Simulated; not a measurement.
**Single-point calculation of Be2F3**

System: Be2F3, multiplicity 4.
Method: UHF/STO-3G.

The geometry comes from this level: r2SCAN-D4/def2-TZVP.

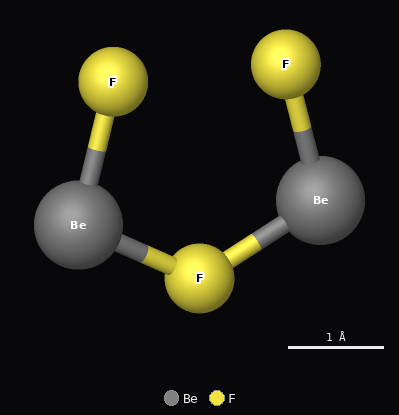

**Figure 1.** The structure (ball-and-stick view, seen at a tilt). Sticks mark near contacts. Bond lengths as drawn: Be–F 1.54 to 1.58 Å.

Summary:

- outcome: converged
- total energy: −8790.1729 eV
- ⟨S²⟩: 3.755
- SCF solution under orbital rotations: stable
- HOMO (either spin): −5.41 eV
- LUMO (either spin): 2.84 eV
- hardware: 4 threads of Arm Neoverse V1, 95 GiB of memory available, shared host
- peak memory: 0.13 GiB

Input file:
```yaml
crystal:
  periodic: [false, false, false]
  atoms:
    - {symbol: Be, position_ang: [-1.358498, 0.415969, 0.240692]}
    - {symbol: Be, position_ang: [1.294611, 0.504698, -0.382137]}
    - {symbol: F, position_ang: [-0.871868, -1.075612, 0.384265]}
    - {symbol: F, position_ang: [-0.080561, 1.168508, -0.177251]}
    - {symbol: F, position_ang: [1.016296, -1.013553, -0.065568]}
basis:
  gaussian: {orbitals: STO-3G}
magnetization: {spin_polarized: true, initial_magnetization: 3}
hamiltonian: {xc: hf}
scf: {omitted_lower_state_checks: [starts]}
output: {orbitals: {seedname: orbitals}}
```

Command:
```bash
dft run in.yaml --threads 4 --pin off --events-out ev --progress --plain --max-ram 3916MiB
```

What the program printed:
```
Functional definition: HF
  name "HF"
  cite "Fock, Z. Phys. 61, 126 (1930) doi:10.1007/BF01340294"
  parent pbe
  exchange = exact_x
  correlation = 0
these checks for a lower state are left out or cut short: starts
335 factors; integrals over basis functions are off by at most 7.5e-4 eV
mean field evaluation 1: about -8786.6768 eV, gradient 1.4e1 eV
mean field evaluation 2: about -8787.0981 eV, gradient 1.4e1 eV
mean field evaluation 4: about -8790.0167 eV, gradient 2.2e0 eV
mean field evaluation 8: about -8790.1124 eV, gradient 4.5e-3 eV
mean field evaluation 16: about -8790.1124 eV, gradient 2.8e-3 eV
a density is far from that of the atoms, so the factors are made again for it
366 factors; integrals over basis functions are off by at most 2.5e-5 eV
mean field evaluation 32: about -8790.1681 eV, gradient 7.1e-1 eV
mean field -8790.17293716 eV, -323.0328972475 hartree, gradient 4.1e-5 eV, S^2 3.755381; 0 other end points of the search recorded, 0 dependent functions left out
reference -8790.17293716 eV, -323.0328972475 hartree; 19, 16 occupied and 6, 9 virtual orbitals, 366 factors
Total energy: -8790.17293716 eV, -323.0328972475 hartree
Checks for a lower state left out: starts
```

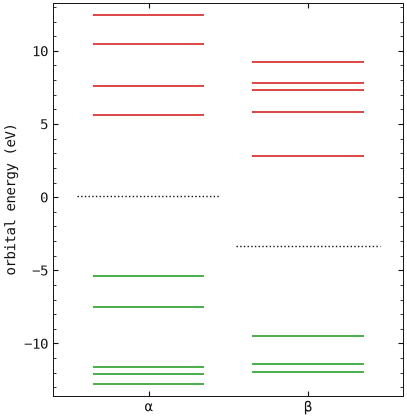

**Figure 2.** Orbital energies near the frontier for α and β spins; the dotted line parts filled from empty levels, and levels within 0.02 eV of each other stand side by side. α: highest filled −5.41 eV, lowest empty 5.61 eV, 11.02 eV apart; β: highest filled −9.51 eV, lowest empty 2.84 eV, 12.35 eV apart.

Timing: the run behind this (5 atoms in its input) took 0.2 s of wall time on 4 threads of Arm Neoverse V1. The machine was shared, so the time is rough. The program was a development build.
